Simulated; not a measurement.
# Collinear magnetic orders of EuMn2P2

Does EuMn2P2 prefer parallel or opposed moments?

Program: an electronic-structure code. Level of theory: PBEsol with U = 6 eV on Eu f; plane-wave spin-polarised DFT, collinear, default PAW files, self-consistent single point. Results are calculated unless marked as measured.

## 1. Starting point

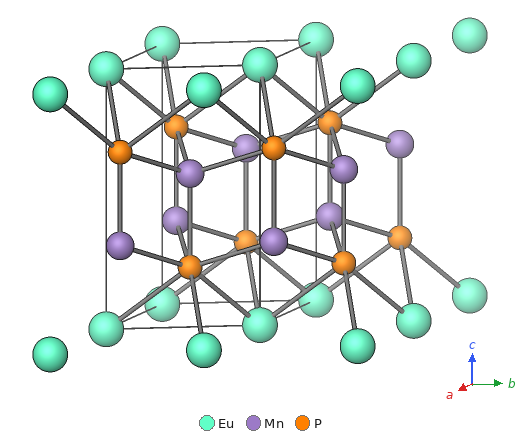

Start, viewed slightly off an axis; europium green, manganese light purple, phosphorus orange. 2×2×1 cells are drawn. Bonds to atoms that aren't drawn are left out. Some periodic images of atoms are drawn too.

## 2. Run 1 (ferro +++)

The first start has every moment pointing the same way.

The input, input.yaml:

```yaml
crystal:
  lattice:
    - [4.143, 0.0, 0.0]
    - [-2.0715, 3.5879432479, 0.0]
    - [0.0, 0.0, 7.034]
  atoms:
    - { symbol: Eu, position: [0.0, 0.0, 0.0], spin: 7.0 }
    - { symbol: Mn, position: [0.3333333333, 0.6666666667, 0.62], spin: 3.5 }
    - { symbol: Mn, position: [0.6666666667, 0.3333333333, 0.38], spin: 3.5 }
    - { symbol: P, position: [0.3333333333, 0.6666666667, 0.26] }
    - { symbol: P, position: [0.6666666667, 0.3333333333, 0.74] }
magnetization:
  spin_polarized: true
kpoints:
  mp_grid: { grid: [12, 12, 6] }
hamiltonian:
  xc: pbesol
  hubbard:
    sites: [{ species: Eu, l: f, u_eff: 6.0 }]
    projectors: ortho-atomic
scf:
  occupations: { method: fermi_dirac, width: 0.1 }
  lower_state_search: "off"
checkpoint:
  write: ground.run
  compress: false
  write_wavefunctions: false
  write_every: 100000
```

Run with:

```sh
$ dft run input.yaml --threads 4 --pin off --max-ram 8192MiB --backend cpu --events-out ev --progress --plain --runs-dir out
```

Numbers of over 12 decimals in the logs are rounded to 6 here.

The program printed:

```text
Engine: dft, aarch64-unknown-linux-gnu
Pseudopotentials: kind: paw
Pseudopotential: Eu, paw, valence charge 17, recommended cutoff 420 eV (normal), Eu.paw
Pseudopotential: Mn, paw, valence charge 15, recommended cutoff 420 eV (normal), Mn.paw
Pseudopotential: P, paw, valence charge 5, recommended cutoff 420 eV (normal), P.paw
Functional definition: PBEsol
  exchange = pbesol_x
  correlation = pbesol_c
Crystal: 5 atoms, lattice volume = 104.559 Å³
Basis set: ecut = 420 eV, 2027 PW (Γ)
Bands: 43, of which v1, the nominal top of the filled ones, is band 29 counted from 1 (28 counted from 0)
Symmetry: 12 space group operations
Space group: P-3m1 (ITA 164), of the structure as read, at distance tolerance 4.7e-5 Å
Magnetic group: BNS 164.85 (UNI 1315), of the structure as read, at distance tolerance 4.7e-5 Å
k-points: 100 of 864
Non-local potential: Eu, projectors of the file, l = 0: 3, l = 1: 2, l = 2: 2, l = 3: 3
Non-local potential: Mn, projectors of the file, l = 0: 3, l = 1: 2, l = 2: 3, l = 3: 1
Non-local potential: P, projectors of the file, l = 0: 2, l = 1: 2, l = 2: 2
PAW form: soft (Blöchl's): semilocal exchange-correlation on the pseudo side does not see the compensation charge
PAW frozen core: Eu, regenerated for the run's functional, and the local potential with it (the file was generated under x = pbe(κ = 0.804, μ = 0.219515), c = pbe(β = 0.066725))
PAW frozen core: Mn, regenerated for the run's functional, and the local potential with it (the file was generated under x = pbe(κ = 0.804, μ = 0.219515), c = pbe(β = 0.066725))
PAW frozen core: P, regenerated for the run's functional, and the local potential with it (the file was generated under x = pbe(κ = 0.804, μ = 0.219515), c = pbe(β = 0.066725))
PAW one-centre angular grid: Eu, 590 points (default); XC on 64 Gauss nodes
PAW one-centre angular grid: Mn, 590 points (default); XC on 64 Gauss nodes
PAW one-centre angular grid: P, 110 points (default); XC on 64 Gauss nodes
Initial density: superposition of atomic densities (chi_scale 0.1, normalization cell)
Starting moments: Σ|m| = 14 μB on 3 of 5 sites
Initial wavefunctions: pseudopotential atomic-orbital guess
Functional: x = pbesol(κ = 0.804, μ = 0.123457), c = pbesol(β = 0.046)
SCF iter   1: F=—  HF=-17881.708960 eV  |F-HF|=—  |Δ(HF+E_count)|=         —  Δρ=2.01e-1 (↑2.01e-1 ↓1.52e-1)  dr2=3.10e0  dr2_m=2.96e1  M=14.577 μB ∫|m|=14.859 μB  β_m=1.00  ethr=3.10e-3  ⟨swp⟩=6.9  Hψ=33429  notcnv=0  defer=1
preconditioner: auto → Kerker (q_TF=auto, 2.466 Å⁻¹)  [metal: Δε(μ)=0.003 eV  Ē_g=9.377 eV  σ=0.100 eV  W_gap=0.01  n_scr=22 (ndim 8)  ℏωp=22.7 eV  f_vac=0.000  D(μ)=6.96/eV (n_scr^D=66)]
spin=Collinear: Kerker preconditioning applied to the charge; magnetization (m = ρ↑ − ρ↓) channel mixes plain (no charge-response kernel on spin).
SCF iter   2: F=—  HF=-17874.890666 eV  |F-HF|=—  |Δ(HF+E_count)|=    6.82e0  Δρ=3.54e-2 (↑3.54e-2 ↓1.69e-2)  dr2=9.31e-1  dr2_m=5.35e-1  M=14.408 μB ∫|m|=14.841 μB  β_m=1.00  ethr=3.10e-3  ⟨swp⟩=3.1  Hψ=19926  notcnv=0  defer=678
SCF iter   3: F=—  HF=-17877.578923 eV  |F-HF|=—  |Δ(HF+E_count)|=    2.69e0  Δρ=7.63e-3 (↑7.63e-3 ↓6.26e-3)  dr2=2.40e-1  dr2_m=6.01e-3  M=14.274 μB ∫|m|=14.754 μB  β_m=0.30  ethr=1.63e-3  ⟨swp⟩=3.4  Hψ=16517  notcnv=0  defer=701
SCF iter   4: F=—  HF=-17880.323284 eV  |F-HF|=—  |Δ(HF+E_count)|=    2.74e0  Δρ=6.81e-3 (↑6.81e-3 ↓4.09e-3)  dr2=2.88e-2  dr2_m=1.94e-2  M=14.166 μB ∫|m|=14.666 μB  β_m=0.30  ethr=4.20e-4  ⟨swp⟩=2.8  Hψ=15279  notcnv=0  defer=681
SCF iter   5: F=—  HF=-17882.519690 eV  |F-HF|=—  |Δ(HF+E_count)|=    2.20e0  Δρ=5.06e-3 (↑2.79e-3 ↓5.06e-3)  dr2=1.87e-2  dr2_m=1.15e-2  M=14.189 μB ∫|m|=14.693 μB  β_m=1.00  ethr=5.05e-5  ⟨swp⟩=2.5  Hψ=16337  notcnv=0  defer=683
SCF iter   6: F=—  HF=-17883.301175 eV  |F-HF|=—  |Δ(HF+E_count)|=   7.81e-1  Δρ=5.74e-3 (↑5.74e-3 ↓1.86e-3)  dr2=2.31e-2  dr2_m=1.15e-2  M=14.131 μB ∫|m|=14.648 μB  β_m=0.30  ethr=3.29e-5  ⟨swp⟩=2.5  Hψ=14951  notcnv=0  defer=675
SCF iter   7: F=—  HF=-17883.635456 eV  |F-HF|=—  |Δ(HF+E_count)|=   3.34e-1  Δρ=2.22e-3 (↑1.38e-3 ↓2.22e-3)  dr2=1.03e-2  dr2_m=8.04e-4  M=14.191 μB ∫|m|=14.702 μB  β_m=1.00  ethr=3.29e-5  ⟨swp⟩=2.2  Hψ=15213  notcnv=0  defer=668
SCF iter   8: F=—  HF=-17883.786393 eV  |F-HF|=—  |Δ(HF+E_count)|=   1.51e-1  Δρ=9.50e-4 (↑9.50e-4 ↓7.08e-4)  dr2=8.64e-4  dr2_m=5.23e-4  M=14.178 μB ∫|m|=14.691 μB  β_m=0.30  ethr=1.81e-5  ⟨swp⟩=2.1  Hψ=13769  notcnv=0  defer=667
SCF iter   9: F=—  HF=-17883.845576 eV  |F-HF|=—  |Δ(HF+E_count)|=   5.92e-2  Δρ=1.01e-3 (↑1.01e-3 ↓8.13e-4)  dr2=1.97e-3  dr2_m=2.59e-4  M=14.181 μB ∫|m|=14.696 μB  β_m=0.30  ethr=1.52e-6  ⟨swp⟩=2.2  Hψ=12812  notcnv=0  defer=666
SCF iter  10: F=—  HF=-17883.873717 eV  |F-HF|=—  |Δ(HF+E_count)|=   2.81e-2  Δρ=7.19e-4 (↑5.58e-4 ↓7.19e-4)  dr2=2.85e-4  dr2_m=3.17e-4  M=14.173 μB ∫|m|=14.689 μB  β_m=0.30  ethr=1.52e-6  ⟨swp⟩=2.0  Hψ=13790  notcnv=0  defer=666
SCF iter  11: F=—  HF=-17883.887361 eV  |F-HF|=—  |Δ(HF+E_count)|=   1.36e-2  Δρ=9.21e-4 (↑9.21e-4 ↓5.11e-4)  dr2=1.97e-4  dr2_m=4.69e-4  M=14.168 μB ∫|m|=14.683 μB  β_m=0.30  ethr=5.00e-7  ⟨swp⟩=2.2  Hψ=12615  notcnv=0  defer=666
Mixer restart at iter 11: flushing history
spin-set hold released at iteration 11 (site moments contracting): the magnetisation degrees of freedom join the quasi-Newton model from the next iteration; the mixer history was flushed
SCF iter  12: F=—  HF=-17883.894139 eV  |F-HF|=—  |Δ(HF+E_count)|=   6.78e-3  Δρ=4.52e-4 (↑4.46e-4 ↓4.52e-4)  dr2=1.95e-5  dr2_m=1.91e-4  M=14.170 μB ∫|m|=14.685 μB  β_m=0.65  ethr=3.45e-7  ⟨swp⟩=2.0  Hψ=12094  notcnv=0  defer=666
SCF iter  13: F=—  HF=-17883.902041 eV  |F-HF|=—  |Δ(HF+E_count)|=   7.90e-3  Δρ=1.65e-3 (↑1.65e-3 ↓6.08e-4)  dr2=3.21e-3  dr2_m=7.74e-4  M=14.149 μB ∫|m|=14.667 μB  β_m=0.48  ethr=3.43e-8  ⟨swp⟩=3.0  Hψ=19777  notcnv=0  defer=664
SCF iter  14: F=—  HF=-17883.901249 eV  |F-HF|=—  |Δ(HF+E_count)|=   7.92e-4  Δρ=2.79e-4 (↑2.79e-4 ↓1.48e-4)  dr2=2.31e-5  dr2_m=4.04e-5  M=14.162 μB ∫|m|=14.679 μB  β_m=0.61  ethr=3.43e-8  ⟨swp⟩=3.3  Hψ=17755  notcnv=0  defer=664
SCF iter  15: F=—  HF=-17883.901264 eV  |F-HF|=—  |Δ(HF+E_count)|=   1.45e-5  Δρ=2.22e-4 (↑1.15e-4 ↓2.22e-4)  dr2=6.73e-5  dr2_m=1.88e-5  M=14.158 μB ∫|m|=14.676 μB  β_m=0.74  ethr=3.43e-8  ⟨swp⟩=2.0  Hψ=13615  notcnv=0  defer=664
SCF iter  16: F=—  HF=-17883.901267 eV  |F-HF|=—  |Δ(HF+E_count)|=   2.53e-6  Δρ=7.05e-5 (↑6.87e-5 ↓7.05e-5)  dr2=2.69e-6  dr2_m=4.38e-6  M=14.155 μB ∫|m|=14.673 μB  β_m=0.87  ethr=3.43e-8  ⟨swp⟩=2.0  Hψ=11507  notcnv=0  defer=664
SCF iter  17: F=—  HF=-17883.901269 eV  |F-HF|=—  |Δ(HF+E_count)|=   2.34e-6  Δρ=4.81e-5 (↑3.25e-5 ↓4.81e-5)  dr2=3.29e-6  dr2_m=1.09e-6  M=14.152 μB ∫|m|=14.671 μB  β_m=0.93  ethr=4.72e-9  ⟨swp⟩=2.0  Hψ=12948  notcnv=0  defer=664
SCF iter  18: F=-17883.901269 eV  HF=-17883.901269 eV  |F-HF|=1.78e-9  |Δ(HF+E_count)|=   1.08e-7  Δρ=3.14e-6 (↑2.88e-6 ↓3.14e-6)  dr2=1.54e-8  dr2_m=4.67e-9  M=14.150 μB ∫|m|=14.669 μB  ethr=1.75e-10  ⟨swp⟩=13.0  Hψ=44906  notcnv=0
SCF 1 converged in 18 iterations: F = -17883.901269 eV  dr2 = 1.54e-8
  greatest PAW one-centre occupation: 1.002 electrons in one spin orbital (limit 2), on the Mn atom at site 2 (counted from 0), in its partial waves of l = 1
SCF converged after 18 iterations
Magnetization: 14.1495 μB (35.5748 up, 21.4252 down)
Absolute magnetization: 14.6702 μB (∫|ρ↑−ρ↓|, with the PAW one-centre terms)
Spin contamination: 0.2321 ħ² per cell (⟨S²⟩ above its minimum at these occupations)
Per-site moments (μB) at R_I (Å): [(6.867459, 1.242039), (3.318225, 1.044549), (3.318225, 1.044549), (-0.106040, 1.044549), (-0.106040, 1.044549)]
Free energy (F): -17883.901269 eV
Harris-Foulkes:  -17883.901269 eV  (|F-HF|=1.78e-9)
Internal energy: -17883.706425 eV  (E = F + TS)
E sigma→0 (E₀):  -17883.803847 eV
Entropy (-TS):   -0.194844 eV (-38.969 meV/atom)
Fermi energy:    10.009921 eV
--- Per-component energies (eV) ---
  E_band       = -607.981684
  E_kinetic    = 1091.401252
  E_local      = -7108.478453  (includes V_loc(G=0)·N_el)
  E_nonlocal   = 1044.627375
  E_hartree    = 2919.918707
  E_xc         = -518.522744
  E_vxc        = -607.142531  (∫ρ·V_xc dr)
  E_hubbard    = 0.299285  (on-site DFT+U / exact-exchange correction)
  E_vhub       = -20.161042  (the Hubbard potential's part of the band-sum identity)
  E_paw        = -9945.448799  (= ΣΔE_a)
  E_vpaw       = -848.069762  (= ΣTr[D̂ρ^β])
  E_aug_tail   = -0.000014  (compensation charges beyond the density's cutoff)
  E_ewald      = -5368.521358
  E_core_change = 1.018324  (= ΣΔE_core)
  E_smearing   = -0.194844  (= −TS)
  E_closure    = -0.000000  (closes the sum)
  Σ components = -17883.901269   (vs F -17883.901269, Δ=0.00e0)
Occupation matrices written to <dir>
```

Wall time 24 s (4 threads of Arm Neoverse V1, shared host); peak memory 1 GiB; 88 s of CPU time.

The column dr2 measures how far the density is from self-consistency, as an energy; F and HF (Harris–Foulkes) agree once it is small.

Site moment by atom:

```
atom  site moment (μB)
 Eu1              6.87
 Mn2              3.32
 Mn3              3.32
  P4             -0.11
  P5             -0.11
```

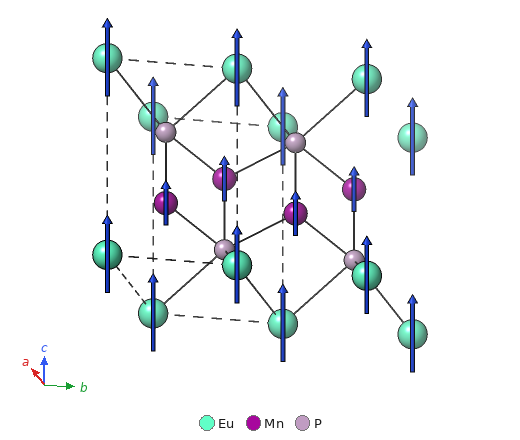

Site moment as arrows, the longest 6.87 μB. Up and down stand for the sign. Arrows give size and sign along the axis of quantisation, drawn up and down the page. Bonds to atoms that aren't drawn are left out. 1×2×1 cells are drawn. Some periodic images of atoms are drawn too.

The run ends ferromagnetic, with moments up to 6.87 μB.

## 3. Order 2, typed as ferri ++−

Now an order with opposed moments, at the same cutoff and smearing.

Changes to input.yaml since step 2:

```diff
@@ -8,3 +8,3 @@
     - { symbol: Mn, position: [0.3333333333, 0.6666666667, 0.62], spin: 3.5 }
-    - { symbol: Mn, position: [0.6666666667, 0.3333333333, 0.38], spin: 3.5 }
+    - { symbol: Mn, position: [0.6666666667, 0.3333333333, 0.38], spin: -3.5 }
     - { symbol: P, position: [0.3333333333, 0.6666666667, 0.26] }
```

The program printed:

```text
[...]
Crystal: 5 atoms, lattice volume = 104.559 Å³
Basis set: ecut = 420 eV, 2027 PW (Γ)
Bands: 43, of which v1, the nominal top of the filled ones, is band 29 counted from 1 (28 counted from 0)
Symmetry: 6 space group operations
[...]
k-points: 100 of 864 (time reversal used)
[...]
Starting moments: Σ|m| = 14 μB on 3 of 5 sites
[...]
SCF iter   1: F=—  HF=-17882.290855 eV  |F-HF|=—  |Δ(HF+E_count)|=         —  Δρ=2.01e-1 (↑2.01e-1 ↓1.53e-1)  dr2=3.20e0  dr2_m=2.98e1  M=7.245 μB ∫|m|=14.969 μB  β_m=1.00  ethr=3.10e-3  ⟨swp⟩=6.8  Hψ=34592  notcnv=0  defer=1
[...]
SCF iter  14: F=—  HF=-17884.530329 eV  |F-HF|=—  |Δ(HF+E_count)|=   1.73e-3  Δρ=1.24e-4 (↑1.24e-4 ↓7.08e-5)  dr2=8.66e-6  dr2_m=7.04e-6  M=7.015 μB ∫|m|=15.224 μB  β_m=0.30  ethr=4.81e-8  ⟨swp⟩=2.0  Hψ=11965  notcnv=0  defer=782
[...]
spin-set hold released at iteration 14 (settled: charge residual and site-moment steps within their bounds): the magnetisation degrees of freedom join the quasi-Newton model from the next iteration; the mixer history was flushed
SCF iter  15: F=—  HF=-17884.531193 eV  |F-HF|=—  |Δ(HF+E_count)|=   8.65e-4  Δρ=1.24e-4 (↑1.24e-4 ↓8.36e-5)  dr2=3.50e-6  dr2_m=9.69e-6  M=7.015 μB ∫|m|=15.226 μB  β_m=0.65  ethr=1.52e-8  ⟨swp⟩=2.1  Hψ=13769  notcnv=0  defer=782
[...]
SCF iter  22: F=-17884.532077 eV  HF=-17884.532077 eV  |F-HF|=4.50e-9  |Δ(HF+E_count)|=   7.28e-9  Δρ=9.81e-7 (↑9.81e-7 ↓7.82e-7)  dr2=6.01e-9  dr2_m=4.00e-10  M=7.015 μB ∫|m|=15.232 μB  ethr=9.85e-11  ⟨swp⟩=1.1  Hψ=20029  notcnv=0
SCF 1 converged in 22 iterations: F = -17884.532077 eV  dr2 = 6.01e-9
[...]
SCF converged after 22 iterations
an eigenvalue changed by more than its tolerance at an iteration that met the thresholds in force, so the SCF went on 1 time: the last check found none over its tolerance
Magnetization: 7.0150 μB (32.0075 up, 24.9925 down)
Absolute magnetization: 15.2320 μB (∫|ρ↑−ρ↓|, with the PAW one-centre terms)
[...]
Per-site moments (μB) at R_I (Å): [(6.850570, 1.242039), (3.634034, 1.044549), (-3.640722, 1.044549), (-0.016463, 1.044549), (-0.028538, 1.044549)]
Free energy (F): -17884.532077 eV
[...]
Internal energy: -17884.476438 eV  (E = F + TS)
E sigma→0 (E₀):  -17884.504257 eV
Entropy (-TS):   -0.055639 eV (-11.128 meV/atom)
Fermi energy:    10.092537 eV
[...]
Occupation matrices written to <dir>
```

Wall time 50 s (4 threads); peak memory 1 GiB; 3.2 min of CPU time.

Site moment by atom:

```
atom  site moment (μB)
 Eu1              6.85
 Mn2              3.63
 Mn3             -3.64
  P4             -0.02
  P5             -0.03
```

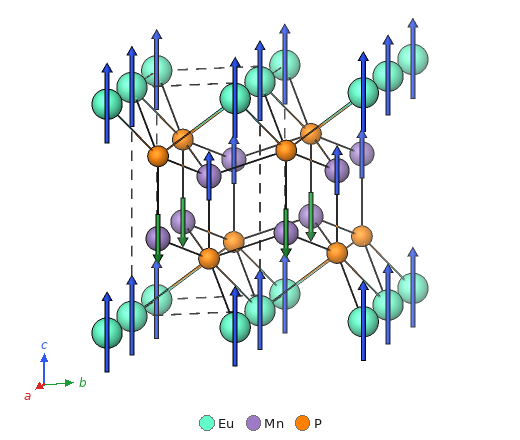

Site moment as arrows, the longest 6.85 μB. Up and down stand for the sign. Arrows give size and sign along the axis of quantisation, drawn up and down the page. The two directions have two colours. Bonds to atoms that aren't drawn are left out. 2×2×1 cells are drawn. Some periodic images of atoms are drawn too.

The run ends ferrimagnetic, with moments up to 6.85 μB, 126 meV an atom below the first run in free energy.

## 4. Order 3, typed as antiferro q=(0,1/2,0) +−+−+−

Wavevectors q are in fractions of the reciprocal vectors of the first cell as typed.

This order needs a doubled cell of 10 atoms.

input.yaml, the sections that differ from step 3:

```yaml
crystal:
  lattice:
    - [4.143, 0.0, 0.0]
    - [-4.143, 7.1758864958, 0.0]
    - [0.0, 0.0, 7.034]
  atoms:
    - { symbol: Eu, position: [0.0, 0.0, 0.0], spin: 7.0 }
    - { symbol: Eu, position: [0.0, 0.5, 0.0], spin: -7.0 }
    - { symbol: Mn, position: [0.3333333333, 0.3333333334, 0.62], spin: 3.5 }
    - { symbol: Mn, position: [0.3333333333, 0.8333333333, 0.62], spin: -3.5 }
    - { symbol: Mn, position: [0.6666666667, 0.1666666666, 0.38], spin: 3.5 }
    - { symbol: Mn, position: [0.6666666667, 0.6666666666, 0.38], spin: -3.5 }
    - { symbol: P, position: [0.3333333333, 0.3333333334, 0.26] }
    - { symbol: P, position: [0.3333333333, 0.8333333333, 0.26] }
    - { symbol: P, position: [0.6666666667, 0.1666666666, 0.74] }
    - { symbol: P, position: [0.6666666667, 0.6666666666, 0.74] }
kpoints:
  mp_grid: { grid: [12, 6, 6] }
# magnetization, hamiltonian, scf, checkpoint: as in step 3
```

The program printed:

```text
[...]
Crystal: 10 atoms, lattice volume = 209.119 Å³
Basis set: ecut = 420 eV, 4081 PW (Γ)
Bands: 86, of which v1, the nominal top of the filled ones, is band 57 counted from 1 (56 counted from 0)
Symmetry: 2 space group operations
[...]
k-points: 134 of 432 (time reversal used)
[...]
Starting moments: Σ|m| = 28 μB on 6 of 10 sites
[...]
Free energy (F): -35768.495207 eV
[...]
Internal energy: -35768.352950 eV  (E = F + TS)
E sigma→0 (E₀):  -35768.424078 eV
Entropy (-TS):   -0.142257 eV (-14.226 meV/atom)
Fermi energy:    9.977907 eV
[...]
Occupation matrices written to <dir>
[key lines of the parts left out:]
SCF converged after 22 iterations
Magnetization: 0.0000 μB (57.0000 up, 57.0000 down)
```

Run time: 4 min. Hardware: 4 threads; peak memory 3.9 GiB.

Site moment by atom:

```
atom  site moment (μB)
 Eu1              6.84
 Eu2             -6.84
 Mn3              3.62
 Mn4             -3.62
 Mn5              3.63
 Mn6             -3.63
  P7              0.01
  P8             -0.01
  P9             -0.01
 P10              0.01
```

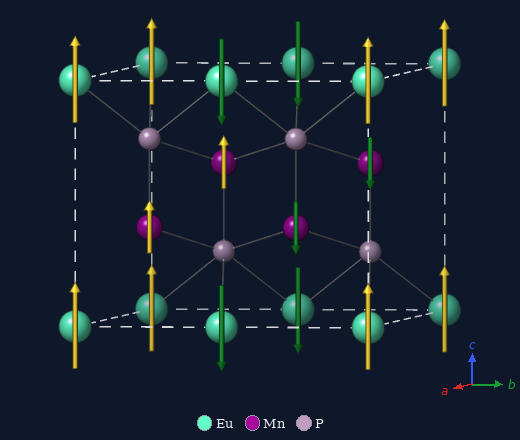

Site moment as arrows, the longest 6.84 μB. Up and down stand for the sign. Arrows give size and sign along the axis of quantisation, drawn up and down the page. The two directions have two colours. Bonds to atoms that aren't drawn are left out. Some periodic images of atoms are drawn too.

The run ends antiferromagnetic, with moments up to 6.84 μB, 69.3 meV an atom below the first run in free energy.

(Part 1 of 2 ends here.)

[Logs and program files are shortened in this print: banners, set-up blocks, solver, clock and traceback lines can be left out without a mark of their own.]

[Logs are printed without paths, hosts, clocks, repeated set-up lines and the standing remarks that a program may print on its own settings, such as how far it seeks lower states.]

[Hosts, paths, dates, database ids (printed as entryN), source tags and the programs' standing remarks are cut or masked in the printed files.]

[Where a cell is said to come from a database of computed structures, the database is the Materials Project.]
